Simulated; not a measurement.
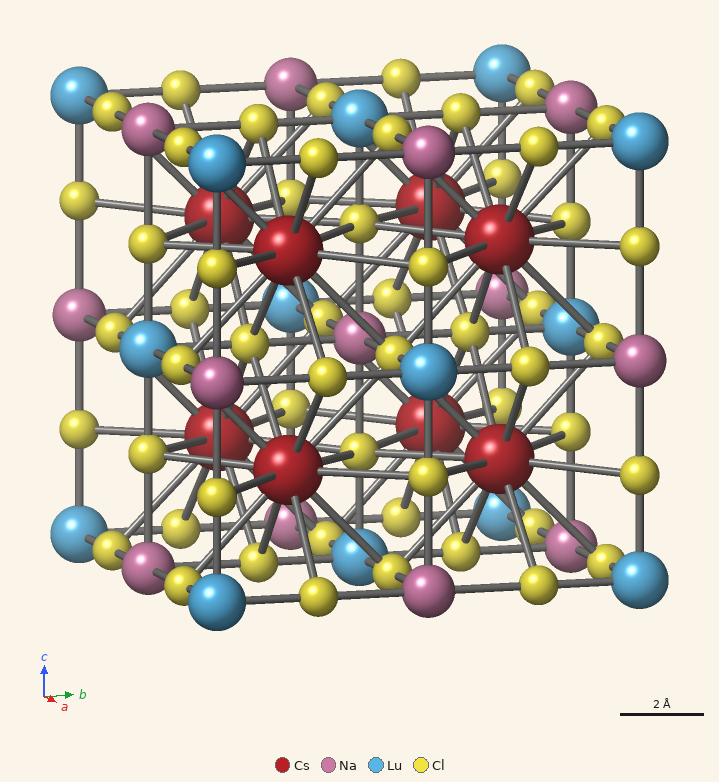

Figure 1. The structure (ball-and-stick view of the cell 4 times as large as that of the calculation, set on its symmetry axes, seen slightly off an axis).

Cs2NaLuCl6: single-point calculation

The run: single-point calculation of Cs2NaLuCl6 (10 atoms in the cell). Method and program: DFT LDA, scalar-relativistic, plane waves, PAW, no spin polarisation.

The structure derives from a Materials Project entry. Figures and captions count atoms from 1; the log counts them from 0 in places.

## Input
```yaml
crystal:
  lattice:
    - [0.0, 5.409423, 5.409423]
    - [5.409423, 0.0, 5.409423]
    - [5.409423, 5.409423, 0.0]
  atoms:
    - { symbol: Cs, position: [0.75, 0.75, 0.75] }
    - { symbol: Cs, position: [0.25, 0.25, 0.25] }
    - { symbol: Na, position: [0.5, 0.5, 0.5] }
    - { symbol: Lu, position: [0.0, 0.0, 0.0] }
    - { symbol: Cl, position: [0.760587, 0.239413, 0.239413] }
    - { symbol: Cl, position: [0.239413, 0.239413, 0.760587] }
    - { symbol: Cl, position: [0.239413, 0.760587, 0.760587] }
    - { symbol: Cl, position: [0.239413, 0.760587, 0.239413] }
    - { symbol: Cl, position: [0.760587, 0.239413, 0.760587] }
    - { symbol: Cl, position: [0.760587, 0.760587, 0.239413] }
basis:
  ecutwfc: 420
kpoints:
  mp_grid: { grid: [4, 4, 4] }
hamiltonian:
  xc: lda
scf:
  occupations: { method: gaussian, width: 0.1 }
output:
  forces: true
  stress: true
  eigenvalues: true
```

Launched with:
```bash
dft run input.yaml --threads 4 --pin off --max-ram 10240MiB --backend cpu --events-out ev --progress --plain --runs-dir out
```

## Log
```
Engine: dft, x86_64-unknown-linux-gnu
Pseudopotentials: kind: paw
Pseudopotential: Cs, paw, valence charge 9, recommended cutoff 420 eV (normal), Cs.paw
Pseudopotential: Na, paw, valence charge 9, recommended cutoff 420 eV (normal), Na.paw
Pseudopotential: Lu, paw, valence charge 25, recommended cutoff 420 eV (normal), Lu.paw
Pseudopotential: Cl, paw, valence charge 7, recommended cutoff 420 eV (normal), Cl.paw
Functional definition: SPW92
  exchange = slater_x
  correlation = pw_c
Crystal: 10 atoms, lattice volume = 316.580 Å³
Basis set: ecut = 420 eV, 6183 PW (Γ)
Bands: 57, of which v1, the nominal top of the filled ones, is band 47 counted from 1 (46 counted from 0)
Symmetry: 48 space group operations
Space group: Fm-3m (ITA 225), of the structure as read, at distance tolerance 6.8e-5 Å
k-points: 8 of 64
Non-local potential: Cs, projectors of the file, l = 0: 3, l = 1: 2, l = 2: 2, l = 3: 2
Non-local potential: Na, projectors of the file, l = 0: 3, l = 1: 2, l = 2: 1
Non-local potential: Lu, projectors of the file, l = 0: 3, l = 1: 2, l = 2: 2, l = 3: 3
Non-local potential: Cl, projectors of the file, l = 0: 2, l = 1: 2, l = 2: 2
PAW form: soft (Blöchl's): semilocal exchange-correlation on the pseudo side does not see the compensation charge
PAW frozen core: Cs, regenerated for the run's functional, and the local potential with it (the file was generated under x = pbe(κ = 0.804, μ = 0.2195149727645171), c = pbe(β = 0.06672455060314922))
PAW frozen core: Na, regenerated for the run's functional, and the local potential with it (the file was generated under x = pbe(κ = 0.804, μ = 0.2195149727645171), c = pbe(β = 0.06672455060314922))
PAW frozen core: Lu, regenerated for the run's functional, and the local potential with it (the file was generated under x = pbe(κ = 0.804, μ = 0.2195149727645171), c = pbe(β = 0.06672455060314922))
PAW frozen core: Cl, regenerated for the run's functional, and the local potential with it (the file was generated under x = pbe(κ = 0.804, μ = 0.2195149727645171), c = pbe(β = 0.06672455060314922))
PAW one-centre angular grid: Cs, 194 points (default); XC on 64 Gauss nodes
PAW one-centre angular grid: Na, 110 points (default); XC on 64 Gauss nodes
PAW one-centre angular grid: Lu, 590 points (default); XC on 64 Gauss nodes
PAW one-centre angular grid: Cl, 110 points (default); XC on 64 Gauss nodes
Initial density: superposition of atomic densities (neutral atoms: chi_scale 0, normalization atom), corrected by the library's trained network
Initial wavefunctions: pseudopotential atomic-orbital guess
Functional: x = slater, c = lda
SCF iter   1: F=—  HF=-33254.896073 eV  |F-HF|=—  |Δ(HF+E_count)|=         —  Δρ=5.91e-3  dr2=1.25e-1  ethr=1.77e-3  ⟨swp⟩=14.9  Hψ=2408  notcnv=0
preconditioner: auto → Resta (q_TF=auto, 2.228 Å⁻¹)  ε∞=3.9  [insulator: Δε(μ)=4.779 eV  Ē_g=10.556 eV  σ=0.100 eV  W_gap=1.00  n_scr=58 (ndim 8)  ℏωp=18.0 eV  f_vac=0.057  D(μ)=0.00/eV (n_scr^D=0)  ε∞_Penn≈3.9]
SCF iter   2: F=—  HF=-33254.860725 eV  |F-HF|=—  |Δ(HF+E_count)|=   3.53e-2  Δρ=2.88e-3  dr2=2.32e-2  ethr=1.33e-4  ⟨swp⟩=2.6  Hψ=875  notcnv=0  defer=3
SCF iter   3: F=—  HF=-33254.857576 eV  |F-HF|=—  |Δ(HF+E_count)|=   3.15e-3  Δρ=1.56e-3  dr2=5.54e-3  ethr=2.46e-5  ⟨swp⟩=3.0  Hψ=831  notcnv=0  defer=2
automatic band count: iteration 3 solves 54 bands in place of 57: the levels show a gap, and the empty bands left out lie too high to hold charge; the band table lists the bands solved (type scf.n_extra_bands for more)
SCF iter   4: F=—  HF=-33254.852337 eV  |F-HF|=—  |Δ(HF+E_count)|=   5.24e-3  Δρ=6.28e-4  dr2=1.09e-3  ethr=5.89e-6  ⟨swp⟩=3.0  Hψ=941  notcnv=0  defer=3
SCF iter   5: F=—  HF=-33254.852214 eV  |F-HF|=—  |Δ(HF+E_count)|=   1.23e-4  Δρ=9.83e-5  dr2=4.49e-5  ethr=1.16e-6  ⟨swp⟩=2.0  Hψ=695  notcnv=0  defer=3
SCF iter   6: F=—  HF=-33254.852116 eV  |F-HF|=—  |Δ(HF+E_count)|=   9.80e-5  Δρ=5.15e-5  dr2=9.21e-6  ethr=4.78e-8  ⟨swp⟩=2.0  Hψ=785  notcnv=0  defer=3
SCF iter   7: F=—  HF=-33254.852120 eV  |F-HF|=—  |Δ(HF+E_count)|=   3.27e-6  Δρ=1.23e-5  dr2=5.45e-7  ethr=9.79e-9  ⟨swp⟩=2.0  Hψ=704  notcnv=0  defer=3
SCF iter   8: F=-33254.852119 eV  HF=-33254.852119 eV  |F-HF|=1.75e-8  |Δ(HF+E_count)|=   1.09e-7  Δρ=3.83e-6  dr2=9.11e-8  ethr=1.06e-10  ⟨swp⟩=15.4  Hψ=2723  notcnv=0
SCF 1 converged in 8 iterations: F = -33254.852119 eV  dr2 = 9.11e-8
  greatest PAW one-centre occupation: 0.999 electrons in one spin orbital (limit 2), on the Na atom at site 2 (counted from 0), in its partial waves of l = 0
SCF converged after 8 iterations
Free energy (F): -33254.852119 eV
Harris-Foulkes:  -33254.852119 eV  (|F-HF|=1.75e-8)
Internal energy: -33254.852119 eV  (E = F + TS)
E sigma→0 (E₀):  -33254.852119 eV
Fermi energy:    4.338629 eV
--- Per-component energies (eV) ---
  E_band       = -674.611386
  E_kinetic    = 1787.028485
  E_local      = -13373.997921  (includes V_loc(G=0)·N_el)
  E_nonlocal   = 950.596883
  E_hartree    = 5489.914598
  E_xc         = -1234.716998
  E_vxc        = -1288.334131  (∫ρ·V_xc dr)
  E_paw        = -20937.851354  (= ΣΔE_a)
  E_vpaw       = 270.253218  (= ΣTr[D̂ρ^β])
  E_aug_tail   = 0.000616  (compensation charges beyond the density's cutoff)
  E_ewald      = -5939.970016
  E_core_change = 4.143588  (= ΣΔE_core)
  E_smearing   = -0.000000  (= −TS)
  E_closure    = -0.000000  (closes the sum)
  Σ components = -33254.852119   (vs F -33254.852119, Δ=0.00e0)
--- Forces (eV/Å), atoms counted from 1 ---
  atom   1  Cs    -0.00000000     0.00000000     0.00000000
  atom   2  Cs    -0.00000000    -0.00000000    -0.00000000
  atom   3  Na     0.00000000    -0.00000000     0.00000000
  atom   4  Lu    -0.00000000    -0.00000000     0.00000000
  atom   5  Cl    -0.18523720    -0.00000000    -0.00000000
  atom   6  Cl     0.00000000     0.00000000    -0.18523720
  atom   7  Cl     0.18523720     0.00000000     0.00000000
  atom   8  Cl     0.00000000    -0.18523720     0.00000000
  atom   9  Cl    -0.00000000     0.18523720    -0.00000000
  atom  10  Cl    -0.00000000     0.00000000     0.18523720
  max |Σ_I F_I| component: 5.32e-17 eV/Å
--- Stress (GPa, compression-positive) ---
       -2.958280       0.000000       0.000000
        0.000000      -2.958280       0.000000
       -0.000000       0.000000      -2.958280
  P = ⅓ Tr σ = -2.9583 GPa (-29.583 kbar)
--- Band table (eV; the first three rows and the last of 8) ---
  k-point 0: bands = ["-52.0367", "-46.8371", "-22.7754", "-22.7754", "-22.7754", "-19.3475", "-19.3475", "-19.3475", "-17.1116", "-17.1006", "-11.0023", "-10.5883", "-10.5883", "-10.5634", "-10.5634", "-10.5634", "-3.9906", "-3.9906", "-3.9906", "-3.8815", "-3.8815", "-3.8815", "-1.1404", "-0.8477", "-0.8477", "-0.8477", "-0.8038", "-0.8038", "-0.8038", "-0.7875", "0.3029", "0.3029", "0.3029", "0.3811", "0.3811", "0.4297", "0.4297", "0.4297", "1.3710", "1.3710", "1.3710", "1.7213", "1.7213", "1.7213", "1.8910", "1.8910", "1.8910", "6.7839", "7.1227", "7.1227", "7.1227", "8.0505", "8.0505", "8.5001"]
  k-point 1: bands = ["-52.0367", "-46.8371", "-22.7754", "-22.7754", "-22.7754", "-19.3475", "-19.3475", "-19.3475", "-17.1096", "-17.1019", "-10.9700", "-10.6113", "-10.6107", "-10.6107", "-10.5422", "-10.5422", "-3.9607", "-3.9607", "-3.9225", "-3.8827", "-3.8827", "-3.8481", "-0.9927", "-0.8454", "-0.8454", "-0.8330", "-0.8045", "-0.8045", "-0.8033", "-0.7874", "0.1395", "0.1765", "0.1765", "0.3602", "0.4752", "0.4752", "0.5581", "0.5581", "1.2391", "1.2391", "1.3429", "1.4331", "1.6804", "1.6804", "1.7639", "1.7639", "1.8157", "7.1744", "7.2723", "7.2723", "7.4171", "8.4434", "8.4434", "8.6704"]
  k-point 2: bands = ["-52.0367", "-46.8371", "-22.7754", "-22.7754", "-22.7754", "-19.3476", "-19.3475", "-19.3475", "-17.1055", "-17.1055", "-10.9262", "-10.6706", "-10.6238", "-10.6238", "-10.5303", "-10.5303", "-3.9113", "-3.9113", "-3.9031", "-3.9031", "-3.8355", "-3.8299", "-0.8845", "-0.8430", "-0.8430", "-0.8053", "-0.8053", "-0.8029", "-0.7873", "-0.7322", "-0.0345", "0.1210", "0.1210", "0.3348", "0.5484", "0.5484", "0.6611", "0.6611", "0.9141", "1.0959", "1.0959", "1.5414", "1.6243", "1.6243", "1.6477", "1.6477", "1.6943", "7.2757", "7.3998", "7.3998", "8.3713", "8.4786", "9.1684", "9.1684"]
  k-point 7: bands = ["-52.0367", "-46.8371", "-22.7754", "-22.7754", "-22.7754", "-19.3475", "-19.3475", "-19.3475", "-17.1053", "-17.1053", "-10.9093", "-10.7130", "-10.6087", "-10.5700", "-10.5700", "-10.5448", "-3.8833", "-3.8799", "-3.8799", "-3.8755", "-3.8358", "-3.8304", "-0.8586", "-0.8557", "-0.8557", "-0.8056", "-0.8049", "-0.8049", "-0.7872", "-0.5945", "-0.2718", "0.2170", "0.2855", "0.2855", "0.4879", "0.4879", "0.5714", "0.6495", "1.1641", "1.1641", "1.2870", "1.3315", "1.3315", "1.3541", "1.4585", "1.6862", "1.6862", "7.4495", "7.4495", "7.7222", "8.2822", "9.1757", "9.1757", "9.3031"]
```

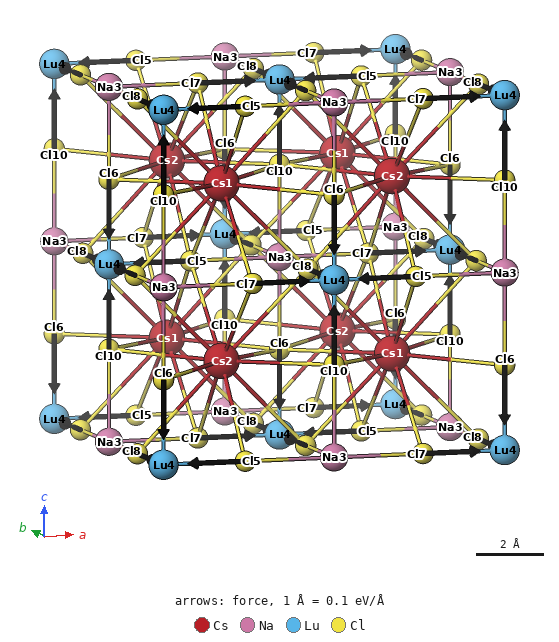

Figure 2. Forces on the atoms as black arrows (ball-and-stick view of the cell 4 times as large as that of the calculation, set on its symmetry axes, seen slightly off an axis; atoms are numbered from 1 in the order of the input). The largest act on all 6 Cl atoms (0.19 eV/Å). The geometry is not a stationary point of this energy.

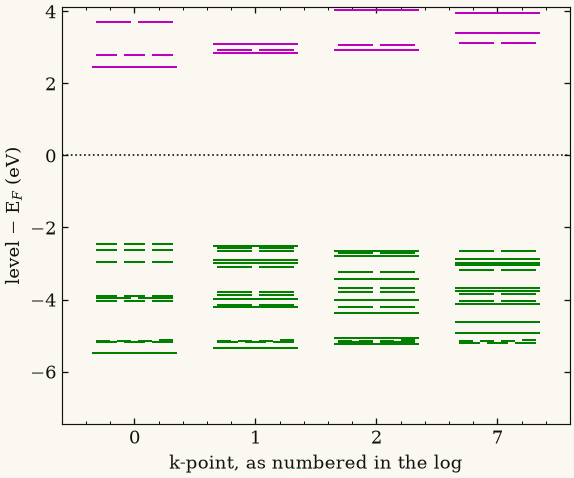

Figure 3. Kohn–Sham levels near the Fermi level (dotted) at the few k-points that the log prints; levels within 0.02 eV of each other stand side by side. Among these points the highest filled and lowest empty levels are 4.89 eV apart, which is the gap on the mesh.

## Results in brief

| quantity | value |
| --- | --- |
| outcome | converged |
| space group (tolerance 0.01 Å) | Fm-3m (225) |
| electrons treated | 94 |
| free energy | −33254.8521 eV |
| Fermi energy | 4.339 eV |
| gap on the k-point mesh | 4.89 eV |
| pressure | −2.96 GPa |
| largest force (length of the vector) | 0.185 eV/Å |
| hardware | 4 threads of Intel Xeon @ 2.50GHz (Skylake/Cascade Lake), 189 GiB of memory available, shared host |
| wall time | 8.4 s (CPU time 25 s) |
| peak memory | 0.84 GiB |
